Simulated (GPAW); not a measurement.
# Se K-edge XANES of Se on a S site in Ta2CS2, part 2 of 3

What would an atomic-resolution core-loss or X-ray measurement see at and around this defect? System: Se on a S site in Ta2CS2.

GPAW 26.7.0; X-ray absorption from dipole matrix elements to empty bands, plane-wave PAW PBE.

So far. Step 3 (The field without a hole): The mesh shows no gap, so the system is treated as a metal and the core electron is put at the Fermi level (neutral cell).

## Step 5: Spectrum with XCH, Se atom 9

The holes are 6.6 Å apart. In GPAW the data set carries the hole's charge, so charge=0 means a charged cell and charge=-1 a neutral one. The excited electron is kept in the cell, where it fills the lowest empty states and screens the hole. After the field has converged, empty bands are computed with the density fixed and the dipole matrix elements are summed.

The absorber has 3 Ta at 2.62 Å (pyramidal; the defect atom itself).

Contents of xas.py:

```python
import numpy as np
from ase import Atoms
from ase.parallel import parprint, paropen
from gpaw import GPAW, PW, FermiDirac, Mixer, MixerDif, setup_paths
from gpaw.test import gen
setup_paths.insert(0, '.')
gen('Se', name='fch1s', xcname='PBE', corehole=(1, 0, 1), write_xml=True)
from gpaw.mpi import world
world.barrier()

atoms = Atoms('Ta8SeS7C4',
    cell=[[-3.28784282, 5.69471082, 0],
     [-3.28784282, -5.69471082, 0],
     [0, 3.79647388, 8.86481825]],
    scaled_positions=[[0.6221621, 0.3778379, 0.1335119],
     [0.6208701, 0.8777585, 0.1346456],
     [0.1222414, 0.8777586, 0.1346458],
     [0.1222415, 0.3791299, 0.1346456],
     [0.3773112, 0.6226888, 0.8680682],
     [0.3752267, 0.1216125, 0.8680003],
     [0.8783873, 0.1216127, 0.8680004],
     [0.8783875, 0.6247733, 0.8680003],
     [0.7781874, 0.2218126, 0.6654385],
     [0.7716635, 0.7280382, 0.6844131],
     [0.2719619, 0.7280381, 0.6844127],
     [0.2719618, 0.2283365, 0.6844131],
     [0.2273165, 0.7726835, 0.3180501],
     [0.2282637, 0.2726984, 0.3171325],
     [0.7273016, 0.2726984, 0.3171321],
     [0.7273016, 0.7717363, 0.3171325],
     [0.9995285, 0.0004715, 0.0014149],
     [0.9996251, 0.4999896, 0.0003543],
     [0.5000108, 0.4999892, 0.0003538],
     [0.5000104, 0.0003749, 0.0003543]],
    pbc=True)
atoms.calc = calc = GPAW(legacy_gpaw=True, mode=PW(400, force_complex_dtype=True), xc='PBE', setups={8: 'fch1s'},
    kpts={'size': (3, 3, 3), 'gamma': True}, occupations=FermiDirac(0.1),
    charge=-1, mixer=Mixer(0.1, 5, 50), maxiter=150,
    convergence={'density': 0.0001, 'eigenstates': 1e-6}, txt='scf.txt')
energy = atoms.get_potential_energy() + calc.get_reference_energy()
ef = calc.get_fermi_level()
out = dict(energy=energy, fermi=ef, forces=atoms.get_forces().tolist())
parprint(f'all-electron energy {energy:.4f} eV, Fermi level {ef:.4f} eV')
ev = np.array([[calc.get_eigenvalues(k, s) for k in range(len(calc.get_ibz_k_points()))] for s in range(calc.get_number_of_spins())])
out['homo'], out['lumo'], out['counts'] = ev[ev < ef].max(), ev[ev > ef].min(), sorted(set((ev < ef).sum((0, 2)).tolist()))
out['filled'] = (ev[:, 0] < ef).sum(1).tolist()

from ase.units import Ha
from gpaw.xas import dipole_matrix_elements
nb = int(calc.get_number_of_electrons() / 2) + 196
top, nb = nb, nb + 8 + nb // 12
nscf = calc.fixed_density(kpts={'size': (4, 4, 4), 'gamma': True}, nbands=nb,
    convergence={'bands': top, 'eigenstates': 5e-3}, maxiter=60, txt='nscf.txt')
cell = atoms.cell.array
ops = [cell.T @ U.T @ np.linalg.inv(cell.T) for U in nscf.wfs.kd.symmetry.op_scc]
E = np.arange(-6, 28, 0.1)
fwhm = np.interp(E, [4, 25], [2.33, 3.5])
Y, X, zero, highest = 0, 0, 1e9, 1e9
for spin in range(nscf.get_number_of_spins()):
    wfs = nscf.wfs
    mine = wfs.bd.get_slice()  # this rank's bands
    A = dipole_matrix_elements(wfs.setups[8])
    eps = np.zeros((wfs.kd.nibzkpts, nb))
    d = np.zeros((3, A.shape[1], wfs.kd.nibzkpts, nb), complex)
    for kpt in wfs.kpt_u:
        if kpt.s == spin and 8 in kpt.P_ani:
            eps[kpt.k, mine] = kpt.eps_n * Ha
            d[:, :, kpt.k, mine] = (kpt.weight * wfs.nspins / 2) ** 0.5 * np.inner(A, kpt.P_ani[8])
    world.sum(eps)
    world.sum(d)
    T = np.einsum('amkn,bmkn->abkn', d, d.conj()).real
    T = sum(np.einsum('ai,ijkn,bj->abkn', R, T, R) for R in ops) / len(ops)
    empty = eps > ef
    zero, highest = min(zero, eps[empty].min()), min(highest, eps[:, top - 1].min())
    lines = [(eps, T, empty)] if spin == 0 else lines + [(eps, T, empty)]
for eps, T, empty in lines:
    f = np.einsum('aakn->akn', T).reshape(3, -1)
    x = eps.ravel() - zero
    w = np.interp(x, E, fwhm) / 2.35482
    g = np.exp(-0.5 * ((E[:, None] - x) / w) ** 2) / (w * (2 * np.pi) ** 0.5)
    Y = Y + (f * empty.ravel()) @ g.T
    X = X + (f * ~empty.ravel()) @ g.T
out.update(E=E.round(2).tolist(), xas=Y.tolist(), xes=X.tolist(), zero=zero, valid=highest - zero, nk=len(eps), nb=nb)
for i in range(0, len(E), 10):
    parprint(f'{E[i]:7.2f}', *(f'{v:10.3e}' for v in Y[:, i]))
import json
with paropen('out.json', 'w') as f:
    json.dump(out, f)
```

Run with:

```console
$ OMP_NUM_THREADS=1 mpirun -n 4 gpaw python xas.py
```

Numbers of over 12 decimals in the logs are rounded to 6 here.

What it wrote:

```text
Input parameters:
  charge: -1
  convergence: {density: 0.0001,
                eigenstates: 1e-06}
  kpts: {gamma: True,
         size: (3, 3, 3)}
  maxiter: 150
  mixer: {backend: pulay,
          beta: 0.1,
          method: separate,
          nmaxold: 5,
          weight: 50}
  mode: {ecut: 400.0,
         force_complex_dtype: True,
         name: pw}
  occupations: {fixmagmom: False,
                name: fermi-dirac,
                width: 0.1}
  setups: {8: fch1s}
  xc: PBE

Initialize ...

[... PAW data sets ...]

Reference energy: -3526893.608173  # eV

Spin-paired calculation

[... convergence settings ...]
Symmetries present (total): 2
  [... symmetry matrices ...]

27 k-points: 3 x 3 x 3 Monkhorst-Pack grid
10 k-points in the irreducible part of the Brillouin zone
       k-points in crystal coordinates                weights
   0:     0.00000000    0.00000000    0.00000000          1/27
   1:     0.00000000    0.00000000    0.33333333          2/27
   2:     0.33333333   -0.33333333   -0.33333333          2/27
   3:     0.33333333   -0.33333333    0.00000000          2/27
   4:     0.33333333   -0.33333333    0.33333333          2/27
   5:     0.33333333    0.00000000   -0.33333333          4/27
   6:     0.33333333    0.00000000    0.00000000          4/27
   7:     0.33333333    0.00000000    0.33333333          4/27
   8:     0.33333333    0.33333333    0.00000000          2/27
   9:     0.33333333    0.33333333    0.33333333          4/27

Wave functions: Plane wave expansion
  Cutoff energy: 400.000 eV
  Number of coefficients (min, max): 6017, 6047
  Pulay-stress correction: 0.000000 eV/Ang^3 (de/decut=0.000000)
  Using FFTW library
  Wavefunction extrapolation:
    Improved wavefunction reuse through dual PAW basis

Occupation numbers: Fermi-Dirac:
  width: 0.1000  # eV

Eigensolver
   Davidson(niter=2)

Densities:
  Coarse grid: 32*32*45 grid
  Fine grid: 64*64*90 grid
  Total Charge: 0.000000

Density mixing:
  Method: separate
  Backend: pulay
  Linear mixing parameter: 0.1
  old densities: 5
  Width of damping distribution: 1.1
  Damping of long wavelength oscillations: 50

[... Hamiltonian set-up ...]
Number of atoms: 20
Number of atomic orbitals: 152
Number of bands in calculation: 106
Number of valence electrons: 169
Bands to converge: occupied

... initialized

Initializing position-dependent things.

Density initialized from atomic densities
Creating initial wave functions:
  106 bands from LCAO basis set

                  Ta
            Ta      Ta

              Ta Se
           S       S

             S

                S
          S       S
                 C
            S Ta
         TaC     TaC
             C
           Ta

Atomic positions and initial magnetic moments

Positions:
   0 Ta    -3.287843    1.898230    1.183559    ( 0.0000,  0.0000,  0.0000)
   1 Ta    -4.927255   -0.951727    1.193609    ( 0.0000,  0.0000,  0.0000)
   2 Ta    -3.287843   -3.791273    1.193611    ( 0.0000,  0.0000,  0.0000)
   3 Ta    -1.648430   -0.951727    1.193609    ( 0.0000,  0.0000,  0.0000)
   4 Ta    -3.287843    1.898244    7.695267    ( 0.0000,  0.0000,  0.0000)
   5 Ta    -1.633529    4.739600    7.694665    ( 0.0000,  0.0000,  0.0000)
   6 Ta    -3.287843    7.604953    7.694666    ( 0.0000,  0.0000,  0.0000)
[...]
17 C     -4.930497    2.846625    0.003141    ( 0.0000,  0.0000,  0.0000)
  18 C     -3.287843    0.001466    0.003136    ( 0.0000,  0.0000,  0.0000)
  19 C     -1.645188    2.846625    0.003141    ( 0.0000,  0.0000,  0.0000)

Unit cell:
           periodic     x           y           z      points  spacing
  1. axis:    yes   -3.287843    5.694711    0.000000    32     0.1740
  2. axis:    yes   -3.287843   -5.694711    0.000000    32     0.1740
  3. axis:    yes    0.000000    3.796474    8.864818    45     0.1970

  Lengths:   6.575686   6.575686   9.643558
  Angles:  109.933952  70.066048 120.000000

Effective grid spacing dv^(1/3) = 0.1931

iter:   1  -189.667169
iter:   2  -181.936771   -0.65  -1.04
iter:   3  -177.182479   -0.43  -1.15
iter:   4  -176.672197   -0.88  -1.37
iter:   5  -176.666028   -1.56  -1.52
iter:   6  -176.847555   -1.89  -1.66
iter:   7  -176.782423   -2.08  -2.02
iter:   8  -176.739306   -3.13  -2.30
iter:   9  -176.732107c  -2.76  -2.47
iter:  10  -176.726578c  -3.01  -2.65
iter:  11  -176.724515c  -4.43  -2.95
iter:  12  -176.724562c  -3.82  -3.08
iter:  13  -176.723886c  -4.84  -3.15
iter:  14  -176.723877c  -5.75  -3.61
iter:  15  -176.723849c  -6.09c -3.78
iter:  16  -176.723840c  -6.51c -4.03c

Converged after 16 iterations.

Dipole moment: (-0.000000, 1.459032, -0.793720) |e|*Ang

Energy contributions relative to reference atoms: (reference = -3526893.608173)

Kinetic:       +160.527897
Potential:     -176.961595
External:        +0.000000
XC:            -158.879723
Entropy (-ST):   -0.096821
Local:           -1.362009
SIC:             +0.000000
--------------------------
Free energy:   -176.772250
Extrapolated:  -176.723840

Showing only first 2 kpts
 Kpt  Band  Eigenvalues  Occupancy
  0    82      8.33134    1.99873
  0    83      8.69439    1.95314
  0    84      8.69441    1.95313
  0    85      8.85369    1.78890

  1    82      8.32883    1.99876
  1    83      8.65544    1.96801
  1    84      8.65547    1.96801
[...]
Fermi level: 9.06739

No gap
No difference between direct/indirect transitions

Forces in eV/Ang:
  0 Ta    0.00000    0.00002   -0.04811
  1 Ta   -0.02606    0.01506   -0.09609
  2 Ta    0.00000   -0.03009   -0.09611
  3 Ta    0.02606    0.01506   -0.09609
  4 Ta    0.00000   -0.00002   -0.06475
  5 Ta    0.77280   -0.44618    0.59508
  6 Ta    0.00000    0.89231    0.59506
[...]
17 C    -0.00999    0.00577    0.01167
 18 C     0.00000   -0.01154    0.01169
 19 C     0.00999    0.00577    0.01167
Scalar-relativistic atomic PBE calculation for Se (Selenium, Z=34)
Core hole in 1s state (1s occupation: 1.0)
600 radial gridpoints.
|------------------------------------------------|
|------------------------------------------------|
[... the atom generator's iteration count ...]

Energy contributions:
-------------------------
Kinetic:    +1995.332652
XC:           -77.338929
Potential:  -3880.415820
-------------------------
Total:      -1962.422097

state      eigenvalue         ekin         rmax
-----------------------------------------------
1s^1.0 :  -474.645999   596.265971        0.029
2s^2.0 :   -62.888667   119.745014        0.161
2p^6.0 :   -56.461753   117.818727        0.128
3s^2.0 :    -8.979962    28.652734        0.489
3p^6.0 :    -6.776424    26.375695        0.482
3d^10.0:    -2.889029    21.572423        0.430
4s^2.0 :    -1.099374     4.413458        1.422
4p^4.0 :    -0.643622     3.138376        1.627
-----------------------------------------------
(units: Bohr and Hartree)

Generating PAW setup
Kinetic energy of the core from tauc = 1996.400626
Cutoffs:
rc(s)=1.600
rc(p)=1.900
rc(d)=1.600
rc(vbar)=1.440
rc(comp)=1.600
rc(nct)=1.900

Kinetic energy of the core states: 1973.952231
Charge: 1.0
Core electrons: 27.0
Valence electrons: 6.0
Pseudo-core charge: 0.683671
Shape function alpha=3.906
Pseudo-electron charge 7.110734
state    eigenvalue         norm
--------------------------------
4s(2) :    -1.099374     1.141074
*s    :    -0.099374
4p(4) :    -0.643622     1.036229
*p    :     0.356378
*d    :     0.000000
--------------------------------

Diagonalizing with gridspacing h=0.050

state   all-electron     PAW
-------------------------------
4s:      -1.099374    -1.100023
4p:      -0.643622    -0.644201
*d:                   -0.133486
*f:                   -0.018142
-------------------------------
all-electron energy -3527070.3320 eV, Fermi level 9.0674 eV
[...]
25.00  8.895e-08  8.895e-08  9.757e-08
  26.00  8.383e-08  8.383e-08  9.020e-08
  27.00  8.242e-08  8.242e-08  8.509e-08
```

It took 2.1 min on 4 MPI ranks of AMD EPYC 9R45, shared host; peak memory 0.7 GiB; 8.6 min of CPU time.

The Se K spectrum, Se atom 9, excited-electron core hole (neutral cell) (energy from the lowest empty level; intensity scaled to a mean of 1 over the first 20 eV):

```tsv
E (eV)	isotropic	ε ∥ x	ε ∥ z
-2.0	0.02	0.03	0.02
-0.5	0.29	0.33	0.22
1.0	0.86	0.95	0.67
2.5	1.30	1.45	1.01
4.0	0.98	0.81	1.32
5.5	0.96	0.60	1.67
7.0	0.99	0.81	1.36
8.5	1.06	0.97	1.23
10.0	1.25	1.24	1.25
11.5	1.44	1.53	1.27
13.0	1.17	1.24	1.05
14.5	0.83	0.89	0.71
16.0	0.71	0.73	0.66
17.5	0.69	0.71	0.64
19.0	0.83	0.92	0.66
20.5	0.98	1.08	0.77
22.0	1.07	1.10	1.02
23.5	1.17	1.14	1.24
25.0	1.13	1.10	1.21
26.5	1.04	1.02	1.08
```

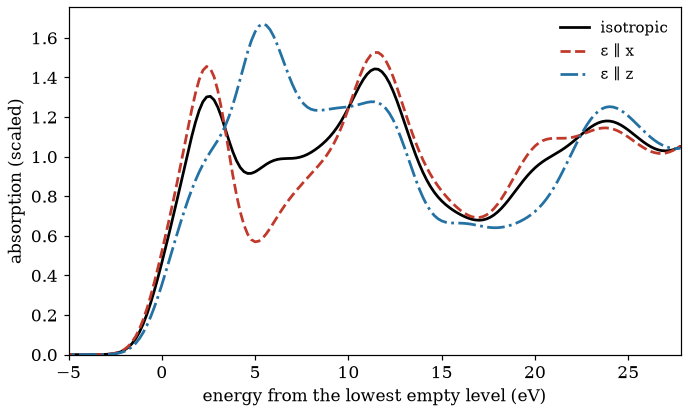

The Se K edge, Se atom 9, excited-electron core hole (neutral cell): main maxima at 2.6, 11.4 and 23.8 eV.

Main maxima below 27 eV (height): 2.6 eV (1.30), 11.4 eV (1.44) and 23.8 eV (1.18). A K edge sees empty p states; the first features are Se p mixed into the empty d states of the Ta neighbours, and the broad ones above probably into the cations' higher empty bands.

The energy difference (zero at 12693 eV) isn't read as a photon energy: for so heavy an absorber the terms left out (the hole's spin, the functional's error) amount to tens of eV or more.

## Step 6: Cell without a hole, the energy reference

The absorbing element, whose data set is made anew, changes for the next run, so it gets a reference energy of its own.

Contents of scf.py:

```python
import numpy as np
from ase import Atoms
from ase.parallel import parprint, paropen
from gpaw import GPAW, PW, FermiDirac, Mixer, MixerDif, setup_paths
from gpaw.test import gen
setup_paths.insert(0, '.')
gen('S', name='nch1s', xcname='PBE', corehole=(1, 0, 0), write_xml=True)
from gpaw.mpi import world
world.barrier()

atoms = Atoms('Ta8SeS7C4',
    cell=[[-3.28784282, 5.69471082, 0],
     [-3.28784282, -5.69471082, 0],
     [0, 3.79647388, 8.86481825]],
    scaled_positions=[[0.6221621, 0.3778379, 0.1335119],
     [0.6208701, 0.8777585, 0.1346456],
     [0.1222414, 0.8777586, 0.1346458],
     [0.1222415, 0.3791299, 0.1346456],
     [0.3773112, 0.6226888, 0.8680682],
     [0.3752267, 0.1216125, 0.8680003],
     [0.8783873, 0.1216127, 0.8680004],
     [0.8783875, 0.6247733, 0.8680003],
     [0.7781874, 0.2218126, 0.6654385],
     [0.7716635, 0.7280382, 0.6844131],
     [0.2719619, 0.7280381, 0.6844127],
     [0.2719618, 0.2283365, 0.6844131],
     [0.2273165, 0.7726835, 0.3180501],
     [0.2282637, 0.2726984, 0.3171325],
     [0.7273016, 0.2726984, 0.3171321],
     [0.7273016, 0.7717363, 0.3171325],
     [0.9995285, 0.0004715, 0.0014149],
     [0.9996251, 0.4999896, 0.0003543],
     [0.5000108, 0.4999892, 0.0003538],
     [0.5000104, 0.0003749, 0.0003543]],
    pbc=True)
atoms.calc = calc = GPAW(legacy_gpaw=True, mode=PW(400, force_complex_dtype=True), xc='PBE', setups={11: 'nch1s'},
    kpts={'size': (3, 3, 3), 'gamma': True}, occupations=FermiDirac(0.1),
    charge=0, mixer=Mixer(0.1, 5, 50), maxiter=150,
    convergence={'density': 0.0001, 'eigenstates': 1e-6}, txt='scf.txt')
energy = atoms.get_potential_energy() + calc.get_reference_energy()
ef = calc.get_fermi_level()
out = dict(energy=energy, fermi=ef, forces=atoms.get_forces().tolist())
parprint(f'all-electron energy {energy:.4f} eV, Fermi level {ef:.4f} eV')
ev = np.array([[calc.get_eigenvalues(k, s) for k in range(len(calc.get_ibz_k_points()))] for s in range(calc.get_number_of_spins())])
out['homo'], out['lumo'], out['counts'] = ev[ev < ef].max(), ev[ev > ef].min(), sorted(set((ev < ef).sum((0, 2)).tolist()))
out['filled'] = (ev[:, 0] < ef).sum(1).tolist()
import json
with paropen('out.json', 'w') as f:
    json.dump(out, f)
```

Run with:

```console
$ OMP_NUM_THREADS=1 mpirun -n 4 gpaw python scf.py
```

What it wrote:

```text
Input parameters:
  convergence: {density: 0.0001,
                eigenstates: 1e-06}
  kpts: {gamma: True,
         size: (3, 3, 3)}
  maxiter: 150
  mixer: {backend: pulay,
          beta: 0.1,
          method: separate,
          nmaxold: 5,
          weight: 50}
  mode: {ecut: 400.0,
         force_complex_dtype: True,
         name: pw}
  occupations: {fixmagmom: False,
                name: fermi-dirac,
[...]
3s(2) :    -0.634076     1.192540
*s    :     0.365924
3p(4) :    -0.257545     0.999977
*p    :     0.742455
*d    :     0.000000
--------------------------------

Diagonalizing with gridspacing h=0.050

state   all-electron     PAW
-------------------------------
3s:      -0.634076    -0.634693
3p:      -0.257545    -0.257957
*d:                    0.042231
*f:                    0.074234
-------------------------------
all-electron energy -3539762.9557 eV, Fermi level 8.8456 eV
[key lines of the parts left out:]
Converged after 20 iterations.
Dipole moment: (0.000000, 1.051841, -0.854074) |e|*Ang
Free energy:   -166.134816
Fermi level: 8.84565
```

It took 45 s on 4 MPI ranks; peak memory 0.41 GiB; 3 min of CPU time.

Reference energy: -3539762.956 eV with the cores included.

(Continued in part 3 of 3.)

[Banner, clock and machine lines of the logs are left out without a mark of their own.]

[Logs are printed without paths, hosts, clocks, repeated set-up lines and the standing remarks that a program may print on its own settings, such as how far it seeks lower states.]

[Hosts, paths, dates, database ids (printed as entryN), source tags and the programs' standing remarks are cut or masked in the printed files.]

[Lists of maxima count a maximum above −3 eV only where it reaches 4 % of the highest in the window and stands out from its surroundings by 2 % of it (1.5 % where it reaches 55 %); shoulders and weaker maxima are passed over, and of the rest the first, up to two pre-edge ones and the few strongest are named.]
